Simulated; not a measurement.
**The first electron to leave Rh¹¹⁺**

Aim: remove one electron from each of the outer sub-shells of Rh¹¹⁺ ([Ar] 3d10 4s2 4p4) in turn, let the ion relax, and find the cheapest removal. The parent's configuration is the lowest that an earlier search found at this level.

Method: scalar-relativistic Kohn-Sham, r2SCAN, spin-polarised, spherical densities, finite nucleus; open shells are filled with parallel spins first. Code: a radial shooting solver on a logarithmic mesh, Libxc functionals.

4 further runs of the same task are left out: 4 set aside as unsound or not needed.

**1. Starting point**

* element: rhodium (Z = 45)
* charge: +11
* electrons: 34
* configuration: [Ar] 3d10 4s2 4p4
* nuclear rms radius: 4.4945 fm

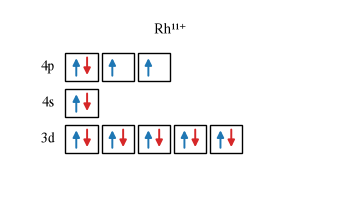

The shells outside the core, filled by Hund's rule for the drawing.

In the logs a row gives level, spin channel, occupation and eigenvalue; Etot, Ekin, Encl (electron-nucleus), Eh (Hartree) and Exc are energies, all in hartree; err is the last residual, it the number of iterations.

**2. The parent, Rh¹¹⁺**

From an earlier run at this level the parent has E = -4746.664391 hartree and these outer levels (eV):

| level | occupation | energy (eV) |
| --- | --- | --- |
| 3p up | 3 | -710.19 |
| 3p down | 3 | -709.42 |
| 3d up | 5 | -524.89 |
| 3d down | 5 | -524.02 |
| 4s up | 1 | -284.00 |
| 4s down | 1 | -278.92 |
| 4p up | 3 | -246.70 |
| 4p down | 1 | -241.76 |

**3. Remove 4p: [Ar] 3d10 4s2 4p3**

Settings of this run:

```text
Z 45
configuration [Ar] 3d10 4s2 4p3
relativity scalar-relativistic
functional r2scan,r2scan
spin polarised
nucleus finite rms 4.4945 fm
c 137.035999084
```

Output:

```text
1s      1   1.0000        -857.97704940
2s      1   1.0000        -132.98105801
2p      1   3.0000        -120.09408869
3s      1   1.0000         -31.46393337
3p      1   3.0000         -27.18224819
3d      1   5.0000         -20.37641065
4s      1   1.0000         -11.36552510
4p      1   3.0000          -9.97198050
1s      2   1.0000        -857.92842764
2s      2   1.0000        -132.97004740
2p      2   3.0000        -120.05834028
3s      2   1.0000         -31.43007979
3p      2   3.0000         -27.13766484
3d      2   5.0000         -20.32591433
4s      2   1.0000         -11.03266569
4p      2   0.0000          -9.64491577
Etot -4737.3988094488495
Ekin 4908.4963777905805
Encl -11119.48874505407
Eh 1604.1752527081287
Exc -130.5816948934892
err 4.1864600296518946e-06
it 12
```

E − E(parent) = 252.13 eV.

**4. Remove 4s: [Ar] 3d10 4s1 4p4**

Settings, as their differences from step 3:

```diff
@@ -1,3 +1,3 @@
 Z 45
-configuration [Ar] 3d10 4s2 4p3
+configuration [Ar] 3d10 4s1 4p4
 relativity scalar-relativistic
```

Output:

```text
1s      1   1.0000        -858.00979239
2s      1   1.0000        -133.01948875
2p      1   3.0000        -120.12859812
3s      1   1.0000         -31.50605809
3p      1   3.0000         -27.22357965
3d      1   5.0000         -20.41790742
4s      1   1.0000         -11.38993079
4p      1   3.0000          -9.99388975
1s      2   1.0000        -857.96517419
2s      2   1.0000        -133.00523211
2p      2   3.0000        -120.09621710
3s      2   1.0000         -31.46795694
3p      2   3.0000         -27.17667615
3d      2   5.0000         -20.36599481
4s      2   0.0000         -11.02407072
4p      2   1.0000          -9.65919742
Etot -4736.023625113443
Ekin 4906.894966963141
Encl -11115.391348481
Eh 1602.9695066070387
Exc -130.4967502026234
err 4.426087145698622e-06
it 12
```

E − E(parent) = 289.55 eV.

**5. Remove 3d: [Ar] 3d9 4s2 4p4**

Settings, as their differences from step 4:

```diff
@@ -1,3 +1,3 @@
 Z 45
-configuration [Ar] 3d10 4s1 4p4
+configuration [Ar] 3d9 4s2 4p4
 relativity scalar-relativistic
```

Output:

```text
1s      1   1.0000        -859.10257898
2s      1   1.0000        -134.24020963
2p      1   3.0000        -121.34204309
3s      1   1.0000         -32.32634520
3p      1   3.0000         -28.04686024
3d      1   5.0000         -21.30898164
4s      1   1.0000         -11.57713043
4p      1   3.0000         -10.16502624
1s      2   1.0000        -859.06870309
2s      2   1.0000        -134.13524804
2p      2   3.0000        -121.24548243
3s      2   1.0000         -32.19592645
3p      2   3.0000         -27.90493201
3d      2   4.0000         -21.14326978
4s      2   1.0000         -11.36606689
4p      2   1.0000          -9.95973447
Etot -4726.476642031298
Ekin 4897.817410324714
Encl -11070.676683128553
Eh 1575.3937160265775
Exc -129.01108525403666
err 2.8498283708664232e-06
it 12
```

E − E(parent) = 549.34 eV.

**6. Remove 3p: [Ne] 3s2 3p5 3d10 4s2 4p4**

Settings, as their differences from step 5:

```diff
@@ -1,3 +1,3 @@
 Z 45
-configuration [Ar] 3d9 4s2 4p4
+configuration [Ne] 3s2 3p5 3d10 4s2 4p4
 relativity scalar-relativistic
```

Output:

```text
1s      1   1.0000        -859.34180650
2s      1   1.0000        -134.10886202
2p      1   3.0000        -121.26068188
3s      1   1.0000         -32.29380008
3p      1   3.0000         -28.01444941
3d      1   5.0000         -21.23310527
4s      1   1.0000         -11.57181334
4p      1   3.0000         -10.15993582
1s      2   1.0000        -859.23221515
2s      2   1.0000        -134.08754906
2p      2   3.0000        -121.17994836
3s      2   1.0000         -32.12909358
3p      2   2.0000         -27.84243376
3d      2   5.0000         -21.08654543
4s      2   1.0000         -11.36293342
4p      2   1.0000          -9.95735021
Etot -4719.722436980708
Ekin 4890.494516202428
Encl -11058.072602576563
Eh 1576.62671395304
Exc -128.77106455961223
err 3.429712696981561e-06
it 12
```

E − E(parent) = 733.13 eV.

**7. Summary of results**

| case | final configuration | Δ-SCF (eV) | −ε of the level emptied (eV) |
| --- | --- | --- | --- |
| remove 4p | [Ar] 3d10 4s2 4p3 | 252.13 | 241.76 |
| remove 4s | [Ar] 3d10 4s1 4p4 | 289.55 | 278.92 |
| remove 3d | [Ar] 3d9 4s2 4p4 | 549.34 | 524.02 |
| remove 3p | [Ne] 3s2 3p5 3d10 4s2 4p4 | 733.13 | 709.42 |

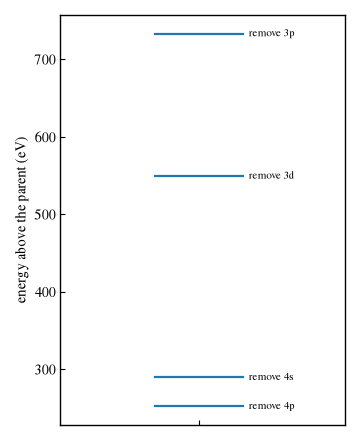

Cost of each removal (blue) and rearrangement (red).

In words: Removal from 4p costs least (252.13 eV), ahead of 4s (289.55 eV). 4p is also the highest occupied level of the parent. NIST lists 252 eV (theoretical), between the same two configurations. Open shells are spherical and high-spin; term and fine-structure splittings are not resolved.

Cost: 5 timed runs behind this needed 0.2 to 0.22 s of wall time each (median 0.21 s), on one thread (processor not recorded).
